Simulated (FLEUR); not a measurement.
# CeCoSi: cost and accuracy of all numerical settings together

Two starts of CeCoSi are run at each rung of all numerical settings together. Which rung is enough?

Calculated with FLEUR MaX-R8.1; PBE with U = 6 eV on Ce f; all-electron FLAPW, Dirac cores, scalar-relativistic bands.

### Step 1. The starting structure

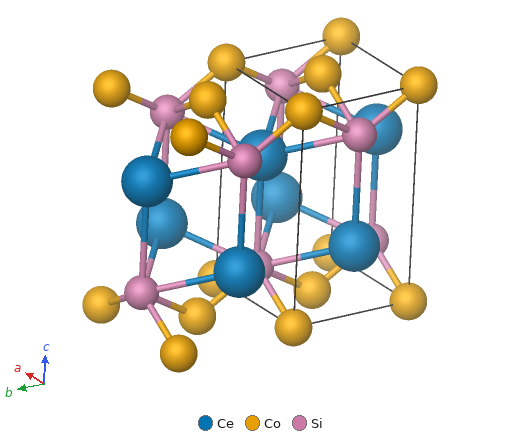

Start, viewed from a free direction; cerium blue, cobalt orange, silicon pink. 1×2×1 cells are drawn. Some periodic images of atoms are drawn too.

Structure file:

```xyz
6
Lattice="4.0243 0.0000 0.0000 0.0000 4.0243 0.0000 0.0000 0.0000 6.8434" Properties=species:S:1:pos:R:3 pbc="T T T"
Ce    0.0000    2.0122    2.1678
Ce    2.0122    0.0000    4.6757
Co    0.0000    0.0000    0.0000
Co    2.0122    2.0122    0.0000
Si    0.0000    2.0122    5.6844
Si    2.0122    0.0000    1.1590
```

The cell comes from a database of computed structures and need not be the stable phase.

### Step 2. Rung 1 (Kmax 2.86 1/bohr, mesh 4×4×2), start ferro ++++

Kmax, the angular cutoffs and the mesh rise along the ladder, not all at every rung.

The file n_mmp_mat seeds the f occupations with whole cubic orbitals by Hund's first rule, so that the U acts from the first pass. inpgen writes inp.xml from crystal.txt; cutoffs, mixing, functional, smearing and local orbitals are then set in the file. The k list default-1 (kpts.xml, not shown) is a Γ-centred 4×4×2 mesh; where the ranks do not divide the number of points, some are split in two of half the weight.

inp.xml reads:

```
<?xml version="1.0" encoding="UTF-8" standalone="no"?>
<fleurInput fleurInputVersion="0.39">
   <comment>
      CeCoSi
   </comment>
   <calculationSetup>
      <cutoffs Kmax="2.86" Gmax="8.6" GmaxXC="8.6" numbands="0"/>
      <scfLoop itmax="130" minDistance="0.0001" maxIterBroyd="15" imix="Anderson" alpha="0.05" precondParam="0.0" spinf="2.0" sdNocoIR="T"/>
      <coreElectrons ctail="T" frcor="F" kcrel="0" coretail_lmax="0"/>
      <xcFunctional name="pbe" relativisticCorrections="F"/>
      <magnetism jspins="2"/>
      <soc l_soc="F" theta="0.0" phi="0.0" spav="F"/>
      <expertModes spex="0" secvar="F"/>
      <geometryOptimization l_f="F" forcealpha="1.0" forcemix="BFGS" epsdisp="0.00001" epsforce="0.00001"/>
      <ldaU l_linMix="F" mixParam="0.05" spinf="1.0"/>
   </calculationSetup>
   <cell>
      <bzIntegration valenceElectrons="66.0" mode="hist" fermiSmearingEnergy="0.00293995">
         <kPointListSelection listName="default-1"/>
         <xi:include xmlns:xi="http://www.w3.org/2001/XInclude" href="kpts.xml"> </xi:include>
      </bzIntegration>
      <xi:include xmlns:xi="http://www.w3.org/2001/XInclude" href="sym.xml"> </xi:include>
      <bulkLattice scale="1.0">
         <bravaisMatrix>
            <row-1>    7.6048860703542154     0.0000000000000000     0.0000000000000000</row-1>
            <row-2>    0.0000000000000000     7.6048860703542154     0.0000000000000000</row-2>
            <row-3>    0.0000000000000000     0.0000000000000000    12.9322113441523481</row-3>
         </bravaisMatrix>
      </bulkLattice>
   </cell>
   <atomSpecies>
      <species name="Cerium (Ce1.000" element="Ce" atomicNumber="58">
         <mtSphere radius="2.8" gridPoints="925" logIncrement="0.014"/>
         <atomicCutoffs lmax="6" lnonsphr="4"/>
         <electronConfig flipSpins="F">
            <coreConfig>(1s1/2) (2s1/2) (2p1/2) (2p3/2) (3s1/2) (3p1/2) (3p3/2) (4s1/2) (3d3/2) (3d5/2) (4p1/2) (4p3/2) (4d3/2) (4d5/2)</coreConfig>
            <valenceConfig>(5s1/2) (5p1/2) (5p3/2) (6s1/2) (5d3/2) (5d5/2) (4f5/2) (4f7/2)</valenceConfig>
            <stateOccupation state="(5d3/2)" spinUp="0.2" spinDown="0.2"/>
            <stateOccupation state="(5d5/2)" spinUp="0.3" spinDown="0.3"/>
            <stateOccupation state="(4f5/2)" spinUp="0.4285714285714" spinDown="0.0"/>
            <stateOccupation state="(4f7/2)" spinUp="0.5714285714286" spinDown="0.0"/>
         </electronConfig>
         <energyParameters s="6" p="6" d="5" f="4"/>
         <ldaU l="3" U="6.0" J="0.0" l_amf="F"/>
         <lo type="SCLO" l="0" n="5" eDeriv="0"/>
         <lo type="SCLO" l="1" n="5" eDeriv="0"/>
      </species>
      <species name="Cobalt (Co2.001" element="Co" atomicNumber="27">
         <mtSphere radius="2.59" gridPoints="857" logIncrement="0.014"/>
         <atomicCutoffs lmax="6" lnonsphr="4"/>
         <electronConfig flipSpins="F">
            <coreConfig>(1s1/2) (2s1/2) (2p1/2) (2p3/2)</coreConfig>
            <valenceConfig>(3s1/2) (3p1/2) (3p3/2) (4s1/2) (3d3/2) (3d5/2)</valenceConfig>
            <stateOccupation state="(3d3/2)" spinUp="1.5005" spinDown="1.2995"/>
            <stateOccupation state="(3d5/2)" spinUp="3.0" spinDown="1.2"/>
         </electronConfig>
         <energyParameters s="4" p="4" d="3" f="4"/>
         <lo type="SCLO" l="0" n="3" eDeriv="0"/>
         <lo type="SCLO" l="1" n="3" eDeriv="0"/>
      </species>
      <species name="Silicon (Si)" element="Si" atomicNumber="14">
         <mtSphere radius="1.69" gridPoints="559" logIncrement="0.02"/>
         <atomicCutoffs lmax="6" lnonsphr="4"/>
         <electronConfig flipSpins="F">
            <coreConfig>(1s1/2) (2s1/2) (2p1/2) (2p3/2)</coreConfig>
            <valenceConfig>(3s1/2) (3p1/2) (3p3/2)</valenceConfig>
            <stateOccupation state="(3p1/2)" spinUp="0.333333" spinDown="0.333333"/>
            <stateOccupation state="(3p3/2)" spinUp="0.666667" spinDown="0.666667"/>
         </electronConfig>
         <energyParameters s="3" p="3" d="3" f="4"/>
      </species>
   </atomSpecies>
   <atomGroups>
      <atomGroup species="Cerium (Ce1.000">
         <relPos label="                   1">-1.000/4.000 1.000/4.000 .3167680400</relPos>
         <relPos label="                   2">1.000/4.000 -1.000/4.000 -.3167680400</relPos>
         <force calculate="T" relaxXYZ="TTT"/>
      </atomGroup>
      <atomGroup species="Cobalt (Co2.001">
         <relPos label="                   3">-1.000/4.000 -1.000/4.000 .0000000000</relPos>
         <relPos label="                   4">1.000/4.000 1.000/4.000 .0000000000</relPos>
         <force calculate="T" relaxXYZ="TTT"/>
      </atomGroup>
      <atomGroup species="Silicon (Si)">
         <relPos label="                   5">-1.000/4.000 1.000/4.000 -.1693653100</relPos>
         <relPos label="                   6">1.000/4.000 -1.000/4.000 .1693653100</relPos>
         <force calculate="T" relaxXYZ="TTT"/>
      </atomGroup>
   </atomGroups>
   <output dos="F" band="F" slice="F">
      <bandDOS minEnergy="-.5*Htr" maxEnergy="0.5*Htr" sigma="0.015" storeEVData="T"/>
      <plotting iplot="0" polar="F">
         <plot TwoD="T" vec1="  1.0  0.0  0.0" vec2="  0.0  1.0  0.0" vec3="  0.0  0.0  1.0" zero="  0.0  0.0  0.0" file="plot"/>
      </plotting>
      <moessbauerParams electricFieldGradient="F" isomerShift="F" coreHyperfine="F" valenceHyperfine="F"/>
   </output>
</fleurInput>
```

crystal.txt reads:

```
CeCoSi
&input film=F cartesian=F /
4.02433240000  0.00000000000  0.00000000000
0.00000000000  4.02433240000  0.00000000000
0.00000000000  0.00000000000  6.84343153000
1.8897261246
1.0 1.0 1.0

6
58 0.00000000000  0.50000000000  0.31676804000 : 1.000
58 0.50000000000  0.00000000000  0.68323196000 : 1.000
27 0.00000000000  0.00000000000  0.00000000000 : 2.001
27 0.50000000000  0.50000000000  0.00000000000 : 2.001
14 0.00000000000  0.50000000000  0.83063469000
14 0.50000000000  0.00000000000  0.16936531000

&kpt div1=4 div2=4 div3=2 gamma=T /
```

Run with:

```bash
$ OMP_NUM_THREADS=1 inpgen -f crystal.txt > inpgen.log  # inp.xml is then edited as shown
$ OMP_NUM_THREADS=2 mpirun -n 4 fleur_MPI > fleur.log
```

Log:

```text
Welcome to FLEUR        (www.flapw.de)
      MaX-Release 8.1          (www.max-centre.eu)

 ========== k-point set info ==========
 Selected k-point list: default-1
 k-point list type: mesh
 4 x 4 x 2
 Number of k points: 12

 ------------Calculation Setup---------------------------
 Number of MPI-tasks      :            4
 Number of PE/node        :            4
 Number of OMP-threads    :            2
 k-points in parallel     :            4
 pe's per k-point         :            1
 No of k-point loops      :            3
 Eigenvalue solver        :       lapack
 Number of basis functions:          338
 Approximate size of matrices (H+S) per k-point:         0.002 GB
 --------------------------------------------------------
 Iteration:     1   Distance:      28.06345095 me/bohr^3
 Iteration:     2   Distance:      22.83332276 me/bohr^3
 Iteration:     3   Distance:      21.41665637 me/bohr^3
 Iteration:     4   Distance:      17.23581838 me/bohr^3
 Iteration:     5   Distance:      18.40494179 me/bohr^3
 Iteration:     6   Distance:       8.60643572 me/bohr^3
 Iteration:     7   Distance:      10.33009262 me/bohr^3
 Iteration:     8   Distance:       6.87552362 me/bohr^3
 Iteration:     9   Distance:       7.00791957 me/bohr^3
 Iteration:    10   Distance:       3.69188861 me/bohr^3
[... 15 iterations left out ...]
 Iteration:    26   Distance:       0.00649689 me/bohr^3
 Iteration:    27   Distance:       0.00666200 me/bohr^3
 Iteration:    28   Distance:       0.00175457 me/bohr^3
 Iteration:    29   Distance:       0.00111558 me/bohr^3
 Iteration:    30   Distance:       0.00107710 me/bohr^3
 Iteration:    31   Distance:       0.00103492 me/bohr^3
 Iteration:    32   Distance:       0.00064016 me/bohr^3
 Iteration:    33   Distance:       0.00025717 me/bohr^3
 Iteration:    34   Distance:       0.00013412 me/bohr^3
 Iteration:    35   Distance:       0.00005737 me/bohr^3

 ********************************************************************
 Run finished successfully
 Stop message:
   all done
 ********************************************************************

--- out.xml (last complete iteration) ---
<iteration numberForCurrentRun="   35" overallNumber="   35">
         [... left out ...]
         <bandgap value="0.0055611533" units="eV"/>
         <sumValenceSingleParticleEnergies value="-32.3510435784" units="Htr"/>
         <FermiEnergy value="0.3530538205" units="Htr"/>
         <valenceDensity>
            <mtCharges spin="1">
               <mtCharge atomType="1" total="5.4260000" s="1.0471219" p="2.8624555" d="0.5061585" f="1.0063996"/>
               <mtCharge atomType="2" total="8.7901246" s="1.3139085" p="3.3786976" d="4.0673577" f="0.0237347"/>
               <mtCharge atomType="3" total="0.5236001" s="0.2423091" p="0.2619228" d="0.0179785" f="0.0011315"/>
            </mtCharges>
            <mtCharges spin="2">
               <mtCharge atomType="1" total="4.4064874" s="1.0454268" p="2.8548701" d="0.4597968" f="0.0425928"/>
               <mtCharge atomType="2" total="8.4086706" s="1.3066172" p="3.3845436" d="3.6878512" f="0.0233627"/>
               <mtCharge atomType="3" total="0.5290315" s="0.2442460" p="0.2648946" d="0.0185198" f="0.0011369"/>
            </mtCharges>
            <spinDependentCharge spin="1" total="34.4442164" interstitial="4.9647670" mtSpheres="29.4794494"/>
            <spinDependentCharge spin="2" total="31.5557836" interstitial="4.8674046" mtSpheres="26.6883790"/>
            <totalCharge value="65.9999999999"/>
         </valenceDensity>
         [... left out ...]
         <magneticMomentsInMTSpheres units="muBohr">
            <globalMagMoment atomType="1" vec="0.00000   0.00000   1.01951"/>
            <localMagMoment atomType="1" vec="0.00000   0.00000   1.01951"/>
            <globalMagMoment atomType="2" vec="0.00000   0.00000   0.38145"/>
            <localMagMoment atomType="2" vec="0.00000   0.00000   0.38145"/>
            <globalMagMoment atomType="3" vec="0.00000   0.00000  -0.00543"/>
            <localMagMoment atomType="3" vec="0.00000   0.00000  -0.00543"/>
         </magneticMomentsInMTSpheres>
         [... left out ...]
         <totalEnergy value="   -21097.8073748632" units="Htr">
            <sumOfEigenvalues value="   -12853.6494731815">
               <coreElectrons value="-12821.2984296031"/>
               <valenceElectrons value="-32.3510435784"/>
            </sumOfEigenvalues>
            <densityCoulombPotentialIntegral value="-34528.4214570229"/>
            <densityEffectivePotentialIntegral value="-35287.1242102022"/>
            <chargeDenXCDenIntegral value="-582.0307311878"/>
            <FockExchangeEnergyValence value="0.0000000000"/>
            <FockExchangeEnergyCore value="0.0000000000"/>
         [... left out ...]
            <dftUCorrection value="-0.2068194172"/>
            <tkbTimesEntropy value="0.0034219066"/>
            <freeEnergy value="-21097.8107967699"/>
            <extrapolationTo0K value="-21097.8090858165"/>
         </totalEnergy>
         [... left out ...]
         <ldaUDensityMatrixConvergence>
            <distance spin="1" distance="0.000000"/>
            <distance spin="2" distance="0.000000"/>
         </ldaUDensityMatrixConvergence>
         <densityConvergence units="me/bohr^3">
            <chargeDensity spin="1" distance="0.0000437620"/>
            <chargeDensity spin="2" distance="0.0000363758"/>
            <overallChargeDensity distance="0.0000564420"/>
            <spinDensity distance="0.0000573666"/>
         </densityConvergence>
      </iteration>
```

Elapsed: 14 s, on 4 MPI ranks of Arm Neoverse V2, shared host; peak memory 0.21 GiB; 63 s of CPU time.

Spin moment in the muffin-tin sphere by atom:

| atom | spin moment in the muffin-tin sphere (μB) |
| --- | --- |
| Ce1 | 1.02 |
| Ce2 | 1.02 |
| Co3 | 0.38 |
| Co4 | 0.38 |
| Si5 | -0.01 |
| Si6 | -0.01 |

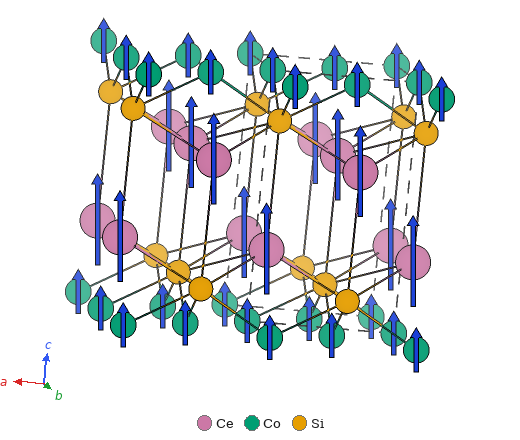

Spin moment in the muffin-tin sphere as arrows, the longest 1.02 μB. Up and down stand for the sign. Arrows give size and sign along the axis of quantisation, drawn up and down the page. Each arrow also spans its atom, so small moments look longer than they are. 2×2×1 cells are drawn. Some periodic images of atoms are drawn too.

Read from the output:

```
free energy                                                       : -574100.6785 eV
program's band gap on this mesh (in a metal only a level spacing) : 0.005561 eV
magnetization                                                     : 2.888 μB
final state                                                       : ferromagnetic
```

After 35 cycles the largest moment stands at 1.02 μB.

[end of part 1 of 5]

[Logs and program files are shortened in this print: banners, set-up blocks, solver, clock and traceback lines can be left out without a mark of their own.]

[Logs are printed without paths, hosts, clocks, repeated set-up lines and the standing remarks that a program may print on its own settings, such as how far it seeks lower states.]

[Hosts, paths, dates, database ids (printed as entryN), source tags and the programs' standing remarks are cut or masked in the printed files.]

[Where a cell is said to come from a database of computed structures, the database is the Materials Project.]
